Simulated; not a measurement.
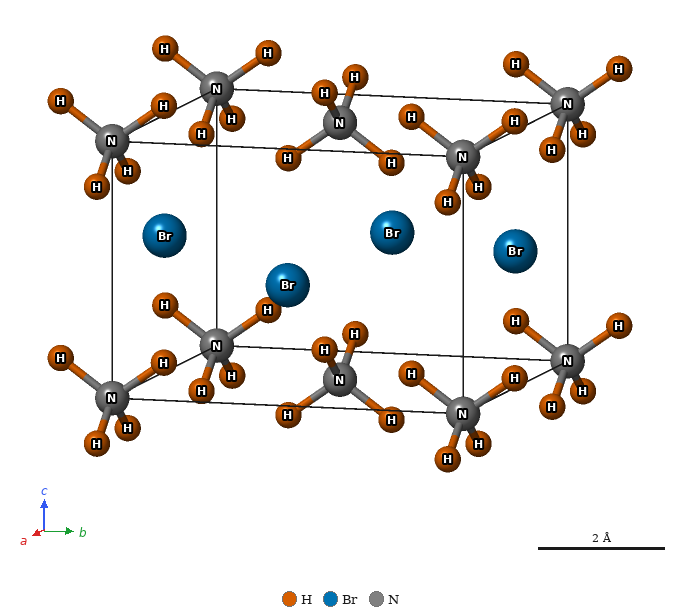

Fig. 1: The structure as given in the input (ball-and-stick view of the cell of the calculation, seen slightly off an axis).

Field-gradient calculation of H₄BrN

The run: field-gradient calculation of H₄BrN (P4/nmm, 12 atoms in the cell). Method and program: DFT, PBE, plane waves, PAW, no spin polarisation.

The structure derives from an entry of the Crystallography Open Database. Figures and captions count atoms from 1; the log counts them from 0 in places.

### The program's output
```
Warning: scf.convergence.dr2_threshold = 1e-6 eV is looser than this run's default, which is 1e-7 eV or tighter. The error in the forces grows as the threshold's square root, so leave the key out unless less accurate forces are enough
Warning: output.stress: scf.convergence.dr2_threshold = 1e-6 eV is looser than the 1.2e-9 eV advised for a printed stress (1e-10 eV for each atom of the cell: 12). What an SCF threshold leaves in a stress goes as its square root, and in the free energy as the threshold itself, and one threshold admits the most on a small cell: of the crystals measured, under no hybrid functional and no lock of the moments, on runs that ended without the residual-converged pass, on stresses that held no estimate of that error, the worst erred by over 100 MPa in a component at 1e-7 eV an atom and by under 5 at 1e-10. Set scf.convergence.dr2_threshold to 1.2e-9 eV or tighter. The threshold is an SCF's pass mark: one that does not reach it within its budget of iterations ends unconverged, or closes short of it on a stop that the run arms, and scf.convergence.dr2_threshold's page says what that costs each kind of run
Engine: dft, x86_64-unknown-linux-gnu
Pseudopotentials: kind: paw
Pseudopotential: H, paw, valence charge 1, recommended cutoff 420 eV (normal), H.paw
Pseudopotential: Br, paw, valence charge 7, recommended cutoff 420 eV (normal), Br.paw
Pseudopotential: N, paw, valence charge 5, recommended cutoff 420 eV (normal), N.paw
Functional definition: PBE
  parameter kappa = 0.804
  parameter beta = 0.06672455060314922
  exchange = pbe_x(kappa = kappa, mu = beta*pi^2/3)
  correlation = pbe_c(beta = beta)
Crystal: 12 atoms, lattice volume = 140.385 Å³
Basis set: ecut = 420 eV, 2729 PW (Γ), exchange–correlation on 80×80×60 points (8 copies of the dense FFT grid, shifted against one another)
Bands: 28, of which v1, the nominal top of the filled ones, is band 16 counted from 1 (15 counted from 0)
Symmetry: 16 space group operations
Space group: P4/nmm (ITA 129), of the structure as read, at distance tolerance 5.2e-5 Å
k-points: 24 of 175
Non-local potential: H, projectors of the file, l = 0: 2, l = 1: 1
Non-local potential: Br, projectors of the file, l = 0: 2, l = 1: 2, l = 2: 2
Non-local potential: N, projectors of the file, l = 0: 2, l = 1: 2, l = 2: 1
PAW form: soft (Blöchl's): semilocal exchange-correlation on the pseudo side does not see the compensation charge
PAW one-centre angular grid: H, 110 points (default); XC on 64 Gauss nodes
PAW one-centre angular grid: Br, 110 points (default); XC on 64 Gauss nodes
PAW one-centre angular grid: N, 110 points (default); XC on 64 Gauss nodes
Initial density: superposition of atomic densities (neutral atoms: chi_scale 0, normalization atom), corrected by the library's trained network
Initial wavefunctions: pseudopotential atomic-orbital guess
Functional: x = pbe(κ = 0.804, μ = 0.2195149727645171), c = pbe(β = 0.06672455060314922)
SCF iter   1: F=—  HF=-6467.780575 eV  |F-HF|=—  |Δ(HF+E_count)|=         —  Δρ=4.63e-4  dr2=1.60e-4  ethr=1.77e-3  ⟨swp⟩=6.5  Hψ=3718  notcnv=0  defer=4
SCF iter   2: F=—  HF=-6467.776478 eV  |F-HF|=—  |Δ(HF+E_count)|=   4.10e-3  Δρ=2.51e-4  dr2=7.85e-5  ethr=4.99e-7  ⟨swp⟩=3.0  Hψ=1644  notcnv=0  defer=142
SCF iter   3: F=—  HF=-6467.776461 eV  |F-HF|=—  |Δ(HF+E_count)|=   1.72e-5  Δρ=9.27e-5  dr2=1.67e-5  ethr=2.45e-7  ⟨swp⟩=2.0  Hψ=866  notcnv=0  defer=142
iter 4 did not close the SCF: its close was put off for the readings that it lacked (scf_convergence_deferred on its scf_iter line)
SCF iter   4: F=-6467.776456 eV  HF=-6467.776456 eV  |F-HF|=5.16e-7  |Δ(HF+E_count)|=   4.47e-6  Δρ=2.54e-5  dr2=7.22e-7  ethr=5.21e-8  ⟨swp⟩=2.2  Hψ=813  notcnv=0  defer=142
iter 5 did not close the SCF: its close was put off for the readings that it lacked (scf_convergence_deferred on its scf_iter line)
SCF iter   5: F=-6467.776456 eV  HF=-6467.776456 eV  |F-HF|=3.31e-7  |Δ(HF+E_count)|=   2.86e-8  Δρ=1.88e-5  dr2=4.14e-7  ethr=2.26e-9  ⟨swp⟩=2.1  Hψ=873  notcnv=0  defer=142
SCF iter   6: F=-6467.776456 eV  HF=-6467.776456 eV  |F-HF|=8.56e-8  |Δ(HF+E_count)|=   8.47e-8  Δρ=9.26e-6  dr2=1.05e-7  ethr=1.30e-9  ⟨swp⟩=12.9  Hψ=4944  notcnv=0
SCF 1 converged in 6 iterations: F = -6467.776456 eV  dr2 = 1.05e-7
  greatest PAW one-centre occupation: 0.914 electrons in one spin orbital (limit 2), on the Br atom at site 9 (counted from 0), in its partial waves of l = 0
SCF converged after 6 iterations
Free energy (F): -6467.776456 eV
Harris-Foulkes:  -6467.776456 eV  (|F-HF|=8.56e-8)
Internal energy: -6467.776456 eV  (E = F + TS)
E sigma→0 (E₀):  -6467.776456 eV
Fermi energy:    2.497487 eV
--- Per-component energies (eV) ---
  E_band       = -204.751072
  E_kinetic    = 636.740602
  E_local      = -1334.531673  (includes V_loc(G=0)·N_el)
  E_nonlocal   = 245.006993
  E_hartree    = 382.567571
  E_xc         = -718.108576
  E_vxc        = -448.612273  (∫ρ·V_xc dr)
  E_paw        = -4753.644997  (= ΣΔE_a)
  E_vpaw       = -68.472271  (= ΣTr[D̂ρ^β])
  E_aug_tail   = -0.009244  (compensation charges beyond the density's cutoff)
  E_ewald      = -925.797133
  E_smearing   = -0.000000  (= −TS)
  E_closure    = -0.000000  (closes the sum)
  Σ components = -6467.776456   (vs F -6467.776456, Δ=0.00e0)
--- Forces (eV/Å), atoms counted from 1 ---
  atom   1  H      0.00000000    -0.19965698    -0.19751163
  atom   2  H      0.19965698     0.00000000    -0.19751163
  atom   3  H      0.00000000     0.19965698    -0.19751163
  atom   4  H     -0.19965698     0.00000000    -0.19751163
  atom   5  H      0.00000000     0.19965698     0.19751163
  atom   6  H      0.19965698     0.00000000     0.19751163
  atom   7  H      0.00000000    -0.19965698     0.19751163
  atom   8  H     -0.19965698     0.00000000     0.19751163
  atom   9  Br     0.00000000     0.00000000    -0.24080479
  atom  10  Br     0.00000000     0.00000000     0.24080479
  atom  11  N      0.00000000     0.00000000    -0.00000000
  atom  12  N      0.00000000     0.00000000    -0.00000000
  max |Σ_I F_I| component: 1.18e-16 eV/Å
--- Stress (GPa, compression-positive) ---
       -1.133394       0.000000       0.000000
        0.000000      -1.133394       0.000000
        0.000000       0.000000      -1.120992
  P = ⅓ Tr σ = -1.1293 GPa (-11.293 kbar)
--- PAW observables at the nuclei: V_zz in 10²¹ V/m², potentials from the cell's mean, atoms counted from 1 ---
  atom   1  H  V_zz =    +2.564620   η = 0.0001   by run symmetry: allowed   C_q = +0.1772 MHz
            electrostatic potential = -33.824936 V   contact ρ = none
  atom   2  H  V_zz =    +2.564620   η = 0.0001   by run symmetry: allowed   C_q = +0.1772 MHz
            electrostatic potential = -33.824936 V   contact ρ = none
  atom   3  H  V_zz =    +2.564620   η = 0.0001   by run symmetry: allowed   C_q = +0.1772 MHz
            electrostatic potential = -33.824936 V   contact ρ = none
  atom   4  H  V_zz =    +2.564620   η = 0.0001   by run symmetry: allowed   C_q = +0.1772 MHz
            electrostatic potential = -33.824936 V   contact ρ = none
  atom   5  H  V_zz =    +2.564620   η = 0.0001   by run symmetry: allowed   C_q = +0.1772 MHz
            electrostatic potential = -33.824936 V   contact ρ = none
  atom   6  H  V_zz =    +2.564620   η = 0.0001   by run symmetry: allowed   C_q = +0.1772 MHz
            electrostatic potential = -33.824936 V   contact ρ = none
  atom   7  H  V_zz =    +2.564620   η = 0.0001   by run symmetry: allowed   C_q = +0.1772 MHz
            electrostatic potential = -33.824936 V   contact ρ = none
  atom   8  H  V_zz =    +2.564620   η = 0.0001   by run symmetry: allowed   C_q = +0.1772 MHz
            electrostatic potential = -33.824936 V   contact ρ = none
  atom   9  Br V_zz =    -1.497356   η = 0.0000   by run symmetry: allowed   C_q = -9.3375 MHz
            electrostatic potential = -4903.609957 V   contact ρ = none
  atom  10  Br V_zz =    -1.497356   η = 0.0000   by run symmetry: allowed   C_q = -9.3375 MHz
            electrostatic potential = -4903.609957 V   contact ρ = none
  atom  11  N  V_zz =    +0.067283   η = 0.0000   by run symmetry: allowed   C_q = +0.0333 MHz
            electrostatic potential = -505.768679 V   contact ρ = none
  atom  12  N  V_zz =    +0.067283   η = 0.0000   by run symmetry: allowed   C_q = +0.0333 MHz
            electrostatic potential = -505.768679 V   contact ρ = none
--- Band table (eV; the first three rows and the last of 24) ---
  k-point 0: bands = ["-17.6293", "-17.5254", "-12.0605", "-11.9444", "-7.2322", "-7.2322", "-6.9437", "-6.9437", "-6.9413", "-6.8329", "-0.4443", "-0.4443", "0.3671", "0.3671", "0.4078", "0.4575", "4.5064", "5.9379", "7.1275", "7.5677", "7.6271", "8.4909", "8.4909", "9.7682", "9.9405", "9.9405", "11.0858", "11.0858"]
  k-point 1: bands = ["-17.6189", "-17.5191", "-12.0709", "-11.9175", "-7.2104", "-7.2104", "-6.9631", "-6.9340", "-6.9340", "-6.8856", "-0.4995", "-0.4995", "0.0236", "0.2167", "0.3555", "0.3555", "4.9404", "6.2190", "7.6663", "7.7412", "8.0211", "8.4286", "8.4286", "9.8226", "9.8811", "9.8811", "10.9443", "10.9443"]
  k-point 2: bands = ["-17.5953", "-17.5045", "-12.0878", "-11.8637", "-7.1600", "-7.1600", "-7.0076", "-7.0005", "-6.9124", "-6.9124", "-0.6233", "-0.6233", "-0.6163", "-0.3019", "0.3266", "0.3266", "5.8978", "6.9774", "8.2600", "8.3397", "8.3397", "8.5686", "8.9608", "9.7864", "9.7864", "9.9120", "10.6527", "10.6527"]
  k-point 23: bands = ["-17.5347", "-17.5267", "-11.9738", "-11.9472", "-7.2378", "-7.2366", "-7.1637", "-7.1450", "-6.8369", "-6.8121", "-0.5115", "-0.4991", "-0.4060", "-0.3831", "0.2718", "0.3799", "6.3563", "6.3733", "7.0287", "7.2587", "8.2934", "8.4267", "8.5118", "8.6741", "10.4173", "10.5200", "10.5958", "10.7060"]
--- Löwdin populations: 12 sites ---
  site symbol       q [e]
     0      H      0.6768
     1      H      0.6768
     2      H      0.6768
     3      H      0.6768
     4      H      0.6768
     5      H      0.6768
     6      H      0.6768
     7      H      0.6768
     8     Br      7.6341
     9     Br      7.6341
    10      N      5.4911
    11      N      5.4911
  spilling = 0.010480 (of n_electrons = 32.000000)
```

### File populations.tsv
```
# site	symbol	l	j	q
# orbitals = lowdin
# n_electrons = 32.000000
# spilling = 0.010480
0	H	0_1S	-	0.676788
1	H	0_1S	-	0.676788
2	H	0_1S	-	0.676788
3	H	0_1S	-	0.676788
4	H	0_1S	-	0.676788
5	H	0_1S	-	0.676788
6	H	0_1S	-	0.676788
7	H	0_1S	-	0.676788
8	Br	0_4S	-	1.959476
8	Br	1_4P	-	5.674616
9	Br	0_4S	-	1.959476
9	Br	1_4P	-	5.674616
10	N	0_2S	-	1.296005
10	N	1_2P	-	4.195072
11	N	0_2S	-	1.296005
11	N	1_2P	-	4.195072
```

### File rho_z.tsv
```
# z_ang	rho[e/angstrom^3]
# format = dft-planar-average/11
# lattice	5.826000000	0.000000000	0.000000000
# lattice	0.000000000	5.826000000	0.000000000
# lattice	0.000000000	0.000000000	4.136000000
# sites	12
# site	1	0.000000000	0.856422000	0.607992000
# site	1	2.056578000	2.913000000	0.607992000
# site	1	0.000000000	4.969578000	0.607992000
# site	1	3.769422000	2.913000000	0.607992000
# site	1	2.913000000	2.056578000	3.528008000
# site	1	4.969578000	0.000000000	3.528008000
# site	1	2.913000000	3.769422000	3.528008000
# site	1	0.856422000	0.000000000	3.528008000
# site	35	0.000000000	2.913000000	1.943920000
# site	35	2.913000000	0.000000000	2.192080000
# site	7	0.000000000	0.000000000	0.000000000
# site	7	2.913000000	2.913000000	0.000000000
0.000000	3.410155e-1
0.137867	3.367852e-1
0.275733	3.197919e-1
0.413600	2.880918e-1
0.551467	2.474439e-1
0.689333	2.017122e-1
0.827200	1.611902e-1
0.965067	1.403193e-1
1.102933	1.413177e-1
1.240800	1.592574e-1
1.378667	1.863904e-1
1.516533	2.136475e-1
1.654400	2.340221e-1
1.792267	2.449999e-1
1.930133	2.489173e-1
2.068000	2.495359e-1
2.205867	2.489173e-1
2.343733	2.449999e-1
2.481600	2.340221e-1
2.619467	2.136475e-1
2.757333	1.863904e-1
2.895200	1.592574e-1
3.033067	1.413177e-1
3.170933	1.403193e-1
3.308800	1.611902e-1
3.446667	2.017122e-1
3.584533	2.474439e-1
3.722400	2.880918e-1
3.860267	3.197919e-1
3.998133	3.367852e-1
```

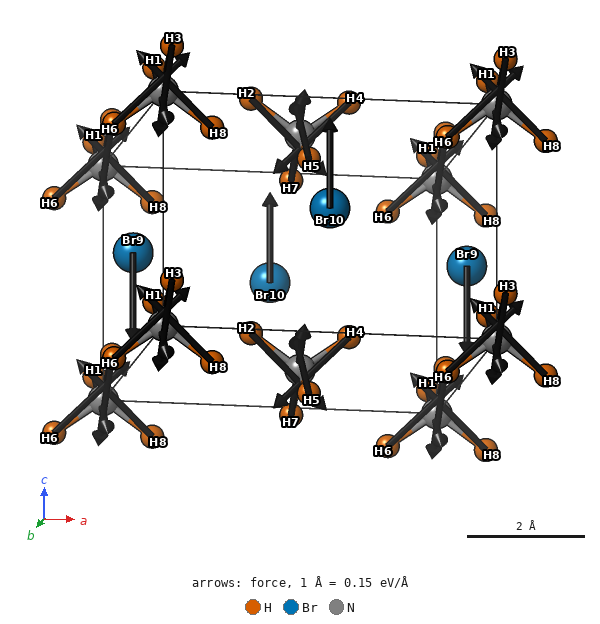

Fig. 2: Forces on the atoms as black arrows (ball-and-stick view of the cell of the calculation, seen at an oblique angle; atoms are numbered from 1 in the order of the input). The largest act on all 8 H atoms (0.28 eV/Å); Br9, Br10 (0.24 eV/Å). The geometry is not a stationary point of this energy.

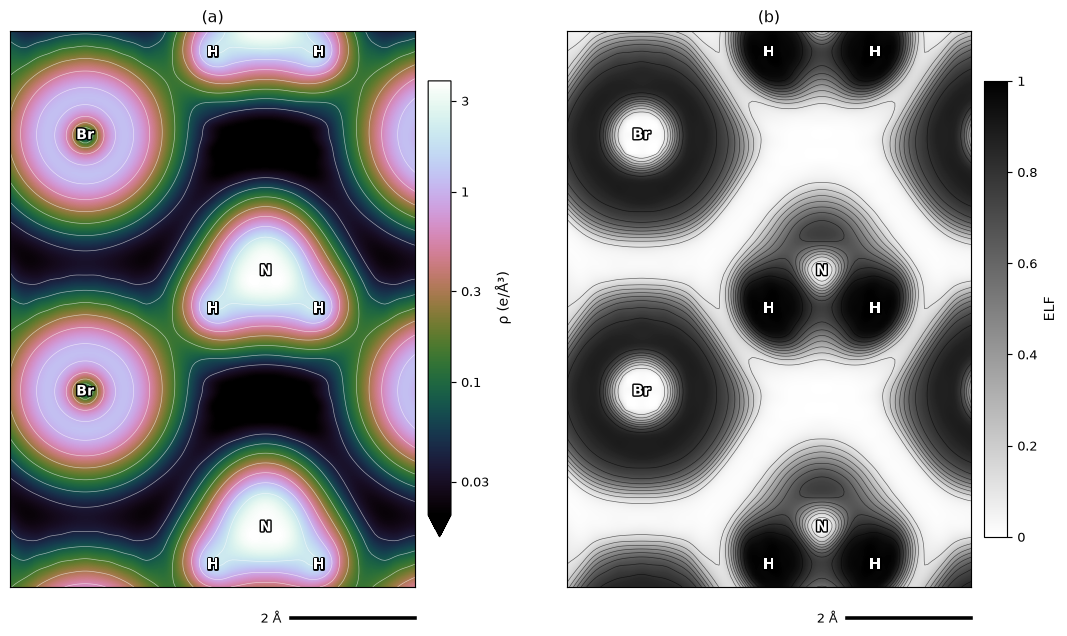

Fig. 3: (a) valence electron density; (b) ELF on the (010) plane of the conventional cell. The section cuts through H, Br and N sites. Away from the nuclei the density in this plane falls to 0.01 e/Å³ at its lowest. In a PAW calculation such maps are meaningful between the atoms, not at the nuclei.

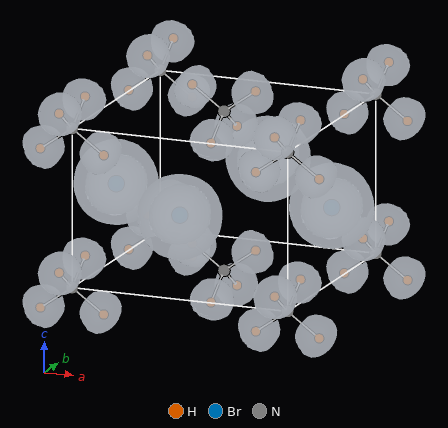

Fig. 4: Isosurface of the electron localisation function at 0.85 (grey), seen slightly off an axis. Core shells and regions of very low density are left out. Sticks mark near contacts. The outline is the cell set on symmetry axes. Values along the shortest contacts:

This output came from the following input.

### The input
```yaml
crystal:
  lattice:
    - [5.826, 0.0, 0.0]
    - [0.0, 5.826, 0.0]
    - [0.0, 0.0, 4.136]
  atoms:
    - { symbol: H, position: [0.0, 0.147, 0.147] }
    - { symbol: H, position: [0.353, 0.5, 0.147] }
    - { symbol: H, position: [0.0, 0.853, 0.147] }
    - { symbol: H, position: [0.647, 0.5, 0.147] }
    - { symbol: H, position: [0.5, 0.353, 0.853] }
    - { symbol: H, position: [0.853, 0.0, 0.853] }
    - { symbol: H, position: [0.5, 0.647, 0.853] }
    - { symbol: H, position: [0.147, 0.0, 0.853] }
    - { symbol: Br, position: [0.0, 0.5, 0.47] }
    - { symbol: Br, position: [0.5, 0.0, 0.53] }
    - { symbol: "N", position: [0.0, 0.0, 0.0] }
    - { symbol: "N", position: [0.5, 0.5, 0.0] }
kpoints:
  mp_grid: { grid: [5, 5, 7] }
scf:
  occupations: { method: fermi_dirac, width: 0.02 }
  mixing: { preconditioner: ldos }
  convergence: { dr2_threshold: 1.0e-06 }
hamiltonian:
  xc: pbe
  pseudopotentials: { kind: paw, frozen_core: stored }
output:
  forces: true
  stress: true
  populations: true
  efg:
    quadrupole_moments_barn: { H: 0.00285783, Br: 0.2579, "N": 0.02044 }
  write_density: true
  write_potential: true
  elf: true
  volumetric_format: npy
```

Launch command:
```bash
dft run input.yaml --threads 1 --pin off --max-ram 3072MiB --backend cpu --events-out ev --progress --plain --runs-dir out
```

### Key numbers

```json
{"quantity": "outcome", "value": "converged"}
{"quantity": "space group (tolerance 0.01 Å)", "value": "P4/nmm (129)"}
{"quantity": "electrons treated", "value": "32"}
{"quantity": "free energy", "value": "−6467.7765 eV"}
{"quantity": "Fermi energy", "value": "2.497 eV"}
{"quantity": "gap on the k-point mesh", "value": "4.05 eV"}
{"quantity": "pressure", "value": "−1.13 GPa"}
{"quantity": "field gradient V_zz (10²¹ V/m²)", "value": "H 2.56, H 2.56, H 2.56, H 2.56, H 2.56, H 2.56, H 2.56, H 2.56 (the first 8 of 12 sites)"}
{"quantity": "largest force (length of the vector), held atoms and coordinates included", "value": "0.281 eV/Å"}
{"quantity": "hardware", "value": "1 thread of Intel Xeon (Granite Rapids), 64 GiB of memory available, shared host"}
{"quantity": "wall time", "value": "4.3 s"}
{"quantity": "peak memory", "value": "0.46 GiB"}
```

Settings chosen away from the usual ones: scf.mixing.preconditioner = "ldos", scf.convergence.dr2_threshold = 1e-06. The program warns: the SCF threshold is loose for the printed forces; the SCF threshold is looser than advised for the printed stress.
